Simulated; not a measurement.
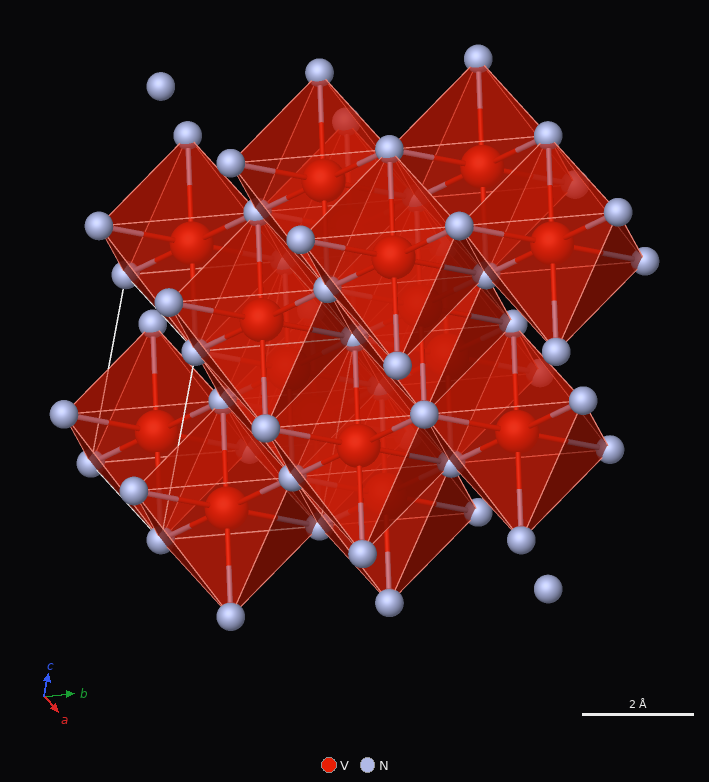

The structure as given in the input (polyhedral view of the reduced cell, repeated 2 × 2 × 2, seen at an oblique angle; polyhedra are completed across the faces of the cell).

## Run report: VN, single-point calculation

The run: single-point calculation of VN (Fm-3m, 4 atoms in the cell). Method and program: DFT, PBE, PAW, plane waves, scalar-relativistic, spin-polarised.

The structure derives from an entry of the Crystallography Open Database. It belongs to a series of runs on one base structure; here: as the lowest typed start, symmetry off, plain SCF.

## What the program printed
```
basis.fft_grid_basis auto: the FFT boxes are laid along the combinations [[1, 0, -1], [0, 1, -1], [0, 0, 1]] of the cell's own vectors, 2.922, 2.922 and 5.062 Å long. The dense box has 20×20×36 points. Along the cell's own vectors, as sized, it would have 36×36×36, 3.24 times as many. [...]
Engine: dft, aarch64-unknown-linux-gnu
Pseudopotentials: kind: paw
Pseudopotential: V, paw, valence charge 13, recommended cutoff 420 eV (normal), V.paw
Pseudopotential: N, paw, valence charge 5, recommended cutoff 420 eV (normal), N.paw
Functional definition: PBE
  parameter kappa = 0.804
  parameter beta = 0.06672455060314922
  exchange = pbe_x(kappa = kappa, mu = beta*pi^2/3)
  correlation = pbe_c(beta = beta)
Crystal: 4 atoms, lattice volume = 35.294 Å³
Basis set: ecut = 420 eV, 675 PW (Γ), FFT grids on a1−a3, a2−a3, a3, exchange–correlation on 40×40×72 points (8 copies of the dense FFT grid, shifted against one another)
Bands: 24, of which v1, the nominal top of the filled ones, is band 18 counted from 1 (17 counted from 0)
Symmetry: 1 space group operations
k-points: 172 of 343 (time reversal used)
Non-local potential: V, projectors of the file, l = 0: 3, l = 1: 2, l = 2: 3, l = 3: 1
Non-local potential: N, projectors of the file, l = 0: 2, l = 1: 2, l = 2: 1
PAW form: soft (Blöchl's): semilocal exchange-correlation on the pseudo side does not see the compensation charge
PAW one-centre angular grid: V, 590 points (default); XC on 64 Gauss nodes
PAW one-centre angular grid: N, 110 points (default); XC on 64 Gauss nodes
Initial density: superposition of atomic densities (chi_scale 0.1, normalization cell, long waves kept (reshape's long-wave potential 0.00 eV rms))
Starting moments: Σ|m| = 4 μB on 2 of 4 sites
Initial wavefunctions: pseudopotential atomic-orbital guess
Functional: x = pbe(κ = 0.804, μ = 0.2195149727645171), c = pbe(β = 0.06672455060314922)
SCF iter   1: F=—  HF=-6596.389348 eV  |F-HF|=—  |Δ(HF+E_count)|=         —  Δρ=7.41e-2 (↑7.41e-2 ↓7.41e-2)  dr2=1.86e0  dr2_m=1.38e0  M=-0.000 μB ∫|m|=2.481 μB  β_m=0.30  ethr=3.10e-3  ⟨swp⟩=3.5  Hψ=29086  notcnv=0
preconditioner: auto → Kerker (q_TF=auto, 2.737 Å⁻¹)  [metal: Δε(μ)=0.039 eV  Ē_g=8.679 eV  σ=0.100 eV  W_gap=0.21  n_scr=16 (ndim 8)  ℏωp=28.0 eV  f_vac=0.000  D(μ)=2.38/eV (n_scr^D=28)]
spin=Collinear: Kerker preconditioning applied to the charge; magnetization (m = ρ↑ − ρ↓) channel mixes plain (no charge-response kernel on spin).
SCF iter   2: F=—  HF=-6596.356344 eV  |F-HF|=—  |Δ(HF+E_count)|=   3.30e-2  Δρ=5.04e-2 (↑5.04e-2 ↓5.04e-2)  dr2=2.89e-1  dr2_m=7.32e-1  M=-0.000 μB ∫|m|=2.424 μB  β_m=0.30  ethr=3.10e-3  ⟨swp⟩=2.0  Hψ=12638  notcnv=0  defer=298
SCF iter   3: F=—  HF=-6596.468415 eV  |F-HF|=—  |Δ(HF+E_count)|=   1.12e-1  Δρ=3.82e-2 (↑3.82e-2 ↓3.82e-2)  dr2=7.44e-2  dr2_m=4.32e-1  M=0.000 μB ∫|m|=2.338 μB  β_m=0.30  ethr=8.02e-4  ⟨swp⟩=2.0  Hψ=12028  notcnv=0  defer=298
SCF iter   4: F=—  HF=-6596.551698 eV  |F-HF|=—  |Δ(HF+E_count)|=   8.33e-2  Δρ=3.00e-2 (↑3.00e-2 ↓3.00e-2)  dr2=3.67e-3  dr2_m=2.89e-1  M=-0.000 μB ∫|m|=2.229 μB  β_m=0.30  ethr=2.07e-4  ⟨swp⟩=2.1  Hψ=15718  notcnv=0  defer=298
SCF iter   5: F=—  HF=-6596.594292 eV  |F-HF|=—  |Δ(HF+E_count)|=   4.26e-2  Δρ=2.38e-2 (↑2.38e-2 ↓2.38e-2)  dr2=1.30e-3  dr2_m=1.83e-1  M=0.000 μB ∫|m|=2.152 μB  β_m=0.30  ethr=1.02e-5  ⟨swp⟩=2.0  Hψ=15632  notcnv=0  defer=298
SCF iter   6: F=—  HF=-6596.620079 eV  |F-HF|=—  |Δ(HF+E_count)|=   2.58e-2  Δρ=1.90e-2 (↑1.90e-2 ↓1.90e-2)  dr2=1.15e-4  dr2_m=1.17e-1  M=-0.000 μB ∫|m|=2.086 μB  β_m=0.30  ethr=3.62e-6  ⟨swp⟩=2.1  Hψ=15698  notcnv=0  defer=298
SCF iter   7: F=—  HF=-6596.636001 eV  |F-HF|=—  |Δ(HF+E_count)|=   1.59e-2  Δρ=1.58e-2 (↑1.58e-2 ↓1.58e-2)  dr2=8.75e-5  dr2_m=8.10e-2  M=0.000 μB ∫|m|=2.016 μB  β_m=0.30  ethr=3.19e-7  ⟨swp⟩=2.8  Hψ=15157  notcnv=0  defer=298
SCF iter   8: F=—  HF=-6596.646574 eV  |F-HF|=—  |Δ(HF+E_count)|=   1.06e-2  Δρ=1.33e-2 (↑1.33e-2 ↓1.33e-2)  dr2=1.51e-5  dr2_m=5.71e-2  M=-0.000 μB ∫|m|=1.953 μB  β_m=0.30  ethr=2.43e-7  ⟨swp⟩=2.2  Hψ=15059  notcnv=0  defer=290
Mixer restart at iter 8: flushing history
spin-set hold released at iteration 8 (site moments contracting): the magnetisation degrees of freedom join the quasi-Newton model from the next iteration; the mixer history was flushed
SCF iter   9: F=—  HF=-6596.653945 eV  |F-HF|=—  |Δ(HF+E_count)|=   7.37e-3  Δρ=1.15e-2 (↑1.14e-2 ↓1.15e-2)  dr2=5.85e-5  dr2_m=4.23e-2  M=0.000 μB ∫|m|=1.892 μB  β_m=0.36  ethr=4.20e-8  ⟨swp⟩=2.9  Hψ=16097  notcnv=0  defer=290
SCF iter  10: F=—  HF=-6596.672445 eV  |F-HF|=—  |Δ(HF+E_count)|=   1.85e-2  Δρ=7.57e-3 (↑7.57e-3 ↓5.99e-3)  dr2=1.60e-3  dr2_m=1.48e-2  M=-0.003 μB ∫|m|=1.645 μB  β_m=0.82  ethr=4.20e-8  ⟨swp⟩=4.0  Hψ=20533  notcnv=0  defer=288
SCF iter  11: F=—  HF=-6596.691618 eV  |F-HF|=—  |Δ(HF+E_count)|=   1.92e-2  Δρ=9.36e-3 (↑2.49e-3 ↓9.36e-3)  dr2=7.50e-2  dr2_m=4.81e-3  M=0.019 μB ∫|m|=1.282 μB  β_m=0.21  ethr=4.20e-8  ⟨swp⟩=3.5  Hψ=21204  notcnv=0  defer=276  recentre
SCF iter  12: F=—  HF=-6596.678879 eV  |F-HF|=—  |Δ(HF+E_count)|=   1.27e-2  Δρ=4.34e-3 (↑4.34e-3 ↓3.92e-3)  dr2=1.50e-3  dr2_m=5.07e-3  M=-0.001 μB ∫|m|=1.488 μB  β_m=0.64  ethr=4.20e-8  ⟨swp⟩=3.3  Hψ=21681  notcnv=0  defer=279
SCF iter  13: F=—  HF=-6596.693038 eV  |F-HF|=—  |Δ(HF+E_count)|=   1.42e-2  Δρ=4.06e-3 (↑4.06e-3 ↓2.46e-3)  dr2=2.67e-3  dr2_m=3.19e-3  M=-0.003 μB ∫|m|=1.155 μB  β_m=0.82  ethr=4.20e-8  ⟨swp⟩=4.6  Hψ=23740  notcnv=0  defer=276
SCF iter  14: F=—  HF=-6596.706775 eV  |F-HF|=—  |Δ(HF+E_count)|=   1.37e-2  Δρ=2.16e-3 (↑2.16e-3 ↓2.11e-3)  dr2=3.61e-4  dr2_m=1.36e-3  M=0.000 μB ∫|m|=0.675 μB  β_m=0.52  ethr=4.20e-8  ⟨swp⟩=4.7  Hψ=25741  notcnv=0  defer=273
SCF iter  15: F=—  HF=-6596.712861 eV  |F-HF|=—  |Δ(HF+E_count)|=   6.09e-3  Δρ=1.05e-3 (↑9.19e-4 ↓1.05e-3)  dr2=9.57e-5  dr2_m=2.88e-4  M=0.001 μB ∫|m|=0.260 μB  β_m=0.96  ethr=4.20e-8  ⟨swp⟩=4.0  Hψ=21204  notcnv=0  defer=270
SCF iter  16: F=—  HF=-6596.714108 eV  |F-HF|=—  |Δ(HF+E_count)|=   1.25e-3  Δρ=5.26e-4 (↑5.26e-4 ↓5.18e-4)  dr2=1.33e-5  dr2_m=8.29e-5  M=0.001 μB ∫|m|=0.094 μB  β_m=0.98  ethr=4.20e-8  ⟨swp⟩=3.0  Hψ=17578  notcnv=0  defer=264
SCF iter  17: F=—  HF=-6596.714417 eV  |F-HF|=—  |Δ(HF+E_count)|=   3.09e-4  Δρ=1.24e-4 (↑1.24e-4 ↓1.14e-4)  dr2=7.40e-6  dr2_m=2.22e-6  M=0.000 μB ∫|m|=0.013 μB  β_m=0.99  ethr=3.68e-8  ⟨swp⟩=3.0  Hψ=15923  notcnv=0  defer=264
SCF iter  18: F=—  HF=-6596.714422 eV  |F-HF|=—  |Δ(HF+E_count)|=   4.61e-6  Δρ=6.80e-5 (↑6.47e-5 ↓6.80e-5)  dr2=2.79e-6  dr2_m=4.02e-7  M=0.000 μB ∫|m|=0.002 μB  β_m=0.90  ethr=2.06e-8  ⟨swp⟩=2.0  Hψ=14394  notcnv=0  defer=270
SCF iter  19: F=—  HF=-6596.714422 eV  |F-HF|=—  |Δ(HF+E_count)|=   5.14e-8  Δρ=1.79e-5 (↑1.45e-5 ↓1.79e-5)  dr2=4.84e-7  dr2_m=5.92e-9  M=0.000 μB ∫|m|=0.000 μB  β_m=0.95  ethr=7.75e-9  ⟨swp⟩=2.0  Hψ=13142  notcnv=0  defer=270
SCF iter  20: F=—  HF=-6596.714422 eV  |F-HF|=—  |Δ(HF+E_count)|=  1.13e-10  Δρ=1.75e-5 (↑1.75e-5 ↓1.43e-5)  dr2=5.47e-7  dr2_m=2.17e-9  M=0.000 μB ∫|m|=0.001 μB  β_m=0.73  ethr=1.34e-9  ⟨swp⟩=1.9  Hψ=8648  notcnv=0  defer=270
iter 21 did not close the SCF: its close was put off for a magnetic moment that had not settled (scf_convergence_deferred on its scf_iter line)
SCF iter  21: F=-6596.714422 eV  HF=-6596.714422 eV  |F-HF|=2.87e-8  |Δ(HF+E_count)|=   2.69e-8  Δρ=5.85e-6 (↑5.85e-6 ↓2.79e-6)  dr2=3.11e-8  dr2_m=1.75e-9  M=0.000 μB ∫|m|=0.001 μB  β_m=0.75  ethr=2.78e-10  ⟨swp⟩=2.6  Hψ=24304  notcnv=0
iter 22 did not close the SCF: its close was put off for a magnetic moment that had not settled (scf_convergence_deferred on its scf_iter line)
SCF iter  22: F=-6596.714422 eV  HF=-6596.714422 eV  |F-HF|=2.98e-9  |Δ(HF+E_count)|=   2.62e-9  Δρ=2.16e-6 (↑2.16e-6 ↓1.06e-6)  dr2=3.49e-9  dr2_m=3.45e-10  M=0.000 μB ∫|m|=0.000 μB  β_m=0.88  ethr=8.65e-11  ⟨swp⟩=1.6  Hψ=20930  notcnv=0
iter 23 did not close the SCF: its close was put off for a magnetic moment that had not settled (scf_convergence_deferred on its scf_iter line)
SCF iter  23: F=-6596.714422 eV  HF=-6596.714422 eV  |F-HF|=3.00e-10  |Δ(HF+E_count)|=  4.55e-10  Δρ=1.06e-6 (↑4.30e-7 ↓1.06e-6)  dr2=3.41e-10  dr2_m=1.24e-10  M=0.000 μB ∫|m|=0.000 μB  β_m=0.93  ethr=9.69e-12  ⟨swp⟩=1.0  Hψ=20379  notcnv=0
iter 24 did not close the SCF: its close was put off for a magnetic moment that had not settled (scf_convergence_deferred on its scf_iter line)
SCF iter  24: F=-6596.714422 eV  HF=-6596.714422 eV  |F-HF|=9.09e-12  |Δ(HF+E_count)|=  5.82e-11  Δρ=4.51e-7 (↑4.51e-7 ↓3.61e-7)  dr2=2.28e-11  dr2_m=4.72e-11  M=0.000 μB ∫|m|=0.000 μB  β_m=0.97  ethr=1.00e-12  ⟨swp⟩=1.0  Hψ=24344  notcnv=0
SCF iter  25: F=-6596.714422 eV  HF=-6596.714422 eV  |F-HF|=9.09e-13  |Δ(HF+E_count)|=  4.00e-11  Δρ=1.59e-7 (↑9.26e-8 ↓1.59e-7)  dr2=2.42e-12  dr2_m=4.84e-12  M=0.000 μB ∫|m|=0.000 μB  ethr=1.00e-12  ⟨swp⟩=1.0  Hψ=18465  notcnv=0
WARN: the starting moments were not kept: the SCF closed with an absolute magnetisation of 7.9e-6 μB, where they sum to 4 μB in size (2 sites). That is at most 0.1 of that sum. Measured as dr2_m measures the in/out step, that magnetisation stands 2.5e-11 eV from none, at or under the dr2_threshold of 1.0e-7 eV: it is no larger than a step whose dr2_m would equal this threshold. The system may hold no moment; this SCF shows only that its start led to no more than that. To try another start: raise the starting moments (crystal.atoms[].spin, magnetization.per_species, magnetization.initial_magnetization, or on a non-collinear deck that types none of these the spinor_matrix: blocks that start its atoms; where the total moment is fixed, keep their sum and leave initial_magnetization as it is; typed ones take the place of any that the run laid by itself, positive ones on a crystal's lanthanoids without a Hubbard term where scf.initial_density.shell_occupations: [] is typed) or, if the notice of its spin-set hold's release reads "site moments contracting" or "site moments show no strong build", lengthen the hold (scf.mixing.spin_hold: { on: { confirm: 4 } }). Each may lead to a state that holds a moment. A second SCF, from the converged charge density, with the starting moments and any scf.initial_density.shell_occupations laid on it anew, would have followed, and was not run: the deck does not ask for one (magnetization.retry_lost_moments is false, the default). To let it run, set magnetization.retry_lost_moments: true and run the deck again, where that key's refused combinations let it; where memory then withholds it, that run's warning says so.
SCF 1 converged in 25 iterations: F = -6596.714422 eV  dr2 = 2.42e-12
  greatest PAW one-centre occupation: 1.000 electrons in one spin orbital (limit 2), on the V atom at site 0 (counted from 0), in its partial waves of l = 0
```

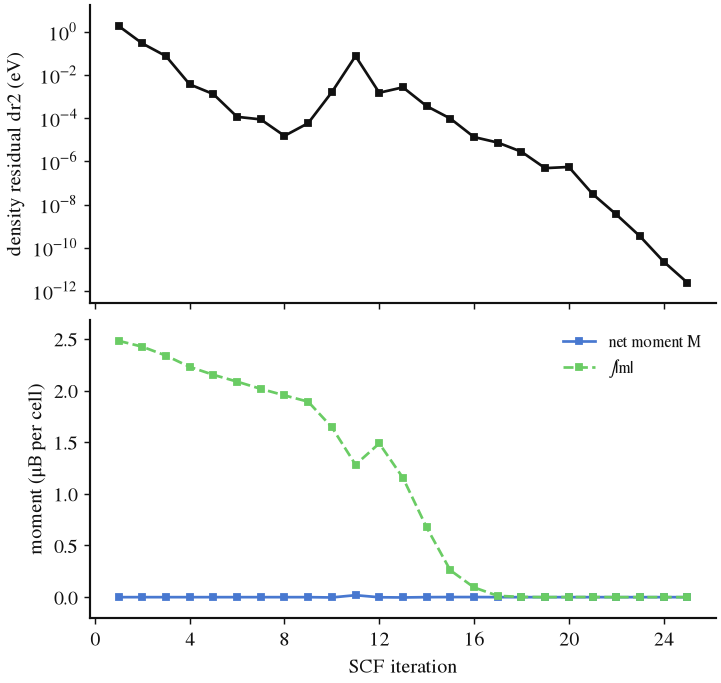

Convergence of the self-consistent field: density residual dr2 and magnetic moment against the SCF iteration. The residual falls unevenly and jumps up by a factor of two or more 3 times on the way down. The net moment stays at 0.0 μB per cell, and ∫|m| falls to zero.

```
SCF converged after 25 iterations
Magnetization: 0.0000 μB (18.0000 up, 18.0000 down)
Absolute magnetization: 0.0000 μB (∫|ρ↑−ρ↓|, with the PAW one-centre terms)
Spin contamination: 0.0000 ħ² per cell (⟨S²⟩ above its minimum at these occupations)
Per-site moments (μB) at R_I (Å): [(3.839719243413496e-6, 0.85239), (2.2289217326639735e-6, 0.85239), (-1.9790468471197555e-7, 0.85239), (-1.9846878851423148e-7, 0.85239)]
Free energy (F): -6596.714422 eV
Harris-Foulkes:  -6596.714422 eV  (|F-HF|=9.09e-13)
Internal energy: -6596.698828 eV  (E = F + TS)
E sigma→0 (E₀):  -6596.706625 eV
Entropy (-TS):   -0.015593 eV (-3.898 meV/atom)
Fermi energy:    18.285797 eV
--- Per-component energies (eV) ---
  E_band       = -211.962651
  E_kinetic    = 938.005600
  E_local      = -1925.359266  (includes V_loc(G=0)·N_el)
  E_nonlocal   = -3.113184
  E_hartree    = 848.164864
  E_xc         = -383.108181
  E_vxc        = -486.482525  (∫ρ·V_xc dr)
  E_paw        = -2478.595517  (= ΣΔE_a)
  E_vpaw       = -431.343617  (= ΣTr[D̂ρ^β])
  E_aug_tail   = 0.000694  (compensation charges beyond the density's cutoff)
  E_ewald      = -3592.693838
  E_smearing   = -0.015593  (= −TS)
  E_closure    = 0.000000  (closes the sum)
  Σ components = -6596.714422   (vs F -6596.714422, Δ=0.00e0)
--- Forces (eV/Å), atoms counted from 1 ---
  atom   1  V      0.00000006     0.00000006     0.00000006
  atom   2  V     -0.00000006    -0.00000006    -0.00000006
  atom   3  N     -0.00000010    -0.00000010    -0.00000010
  atom   4  N      0.00000010     0.00000010     0.00000010
  max |Σ_I F_I| component: 1.66e-9 eV/Å
--- Stress (GPa, compression-positive) ---
       -3.652475      -0.326297      -0.326297
       -0.326297      -3.652475      -0.326297
       -0.326297      -0.326297      -3.652475
  P = ⅓ Tr σ = -3.6525 GPa (-36.525 kbar)
```

This output came from the following input.

## The input
```yaml
crystal:
  lattice:
    - [4.1328, 2.0664, 2.0664]
    - [2.0664, 4.1328, 2.0664]
    - [2.0664, 2.0664, 4.1328]
  atoms:
    - { symbol: V, position: [0.25, 0.25, 0.25], spin: 2.0 }
    - { symbol: V, position: [0.75, 0.75, 0.75], spin: -2.0 }
    - { symbol: "N", position: [0.0, 0.0, 0.0] }
    - { symbol: "N", position: [0.5, 0.5, 0.5] }
  symmetry: { detect: false, time_reversal: true }
magnetization:
  spin_polarized: true
hamiltonian:
  xc: pbe
  pseudopotentials: { kind: paw }
basis:
  ecutwfc: 420
kpoints:
  mp_grid: { grid: [7, 7, 7] }
scf:
  occupations: { method: gaussian, width: 0.1 }
  lower_state_search: "off"
output:
  forces: true
  stress: true
```

## Summary

```csv
quantity,value
outcome,converged
space group (tolerance 0.01 Å),Fm-3m (225)
electrons treated,36
free energy,−6596.7144 eV
Fermi energy,18.286 eV
net moment of the cell,0.00 μB
integrated absolute moment,0.00 μB
pressure,−3.65 GPa
largest force (length of the vector),under 0.001 eV/Å
hardware,"2 threads of an Arm (aarch64) CPU, shared host"
wall time,72 s (CPU time 2.4 min)
peak memory,0.53 GiB
```

The program warns: some starting moments were not kept.
